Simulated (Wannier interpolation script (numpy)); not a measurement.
# SrCd: spin Hall effect against filling

SrCd in the cubic space group Pm3̄m; a = 4.003 Å. Bands with spin–orbit coupling from PBE in the unnamed code were turned into Wannier functions on 4 × 4 × 4 k-points and interpolated to 80 × 80 × 80 for the sum, with Fermi occupations at 100 K. Here σ^z_xy means spin along z carried along x by a field along y, in units of (ħ/e) S/cm; papers that use ħ/2e print twice the number. In this cubic crystal one number holds for every such set of perpendicular axes, up to the sign.

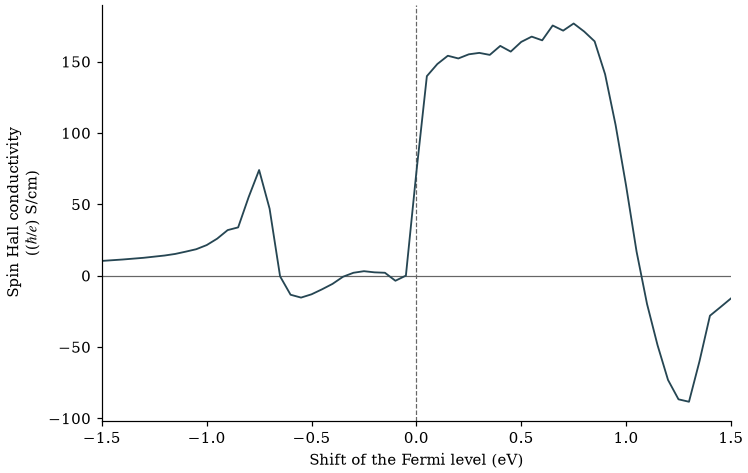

The spin Hall conductivity of the neutral crystal, at zero shift, is 72 (ħ/e) S/cm. A shift by up to 0.1 eV either way takes it anywhere between −4 and 148 (ħ/e) S/cm. The curve lies farthest from zero at +0.75 eV, with 177 (ħ/e) S/cm. Quantum ESPRESSO, with its own potentials, gives 69 (ħ/e) S/cm for the same cell. Small kinks in the curve can come from the finite mesh. Shifting the Fermi level leaves the bands as they are, which real doping does only roughly. The sum holds the intrinsic contribution only, without scattering.

Values given without a source come from calculations.

Run time: 52 s on 2 threads of Arm Neoverse V2, shared host (Wannier interpolation script, sums over meshes up to 80×80×80, PBE, spin-orbit, SrCd, 2 atoms, k-mesh 4×4×4, cutoff 549.7 eV). The earlier runs whose files it reads are not counted.
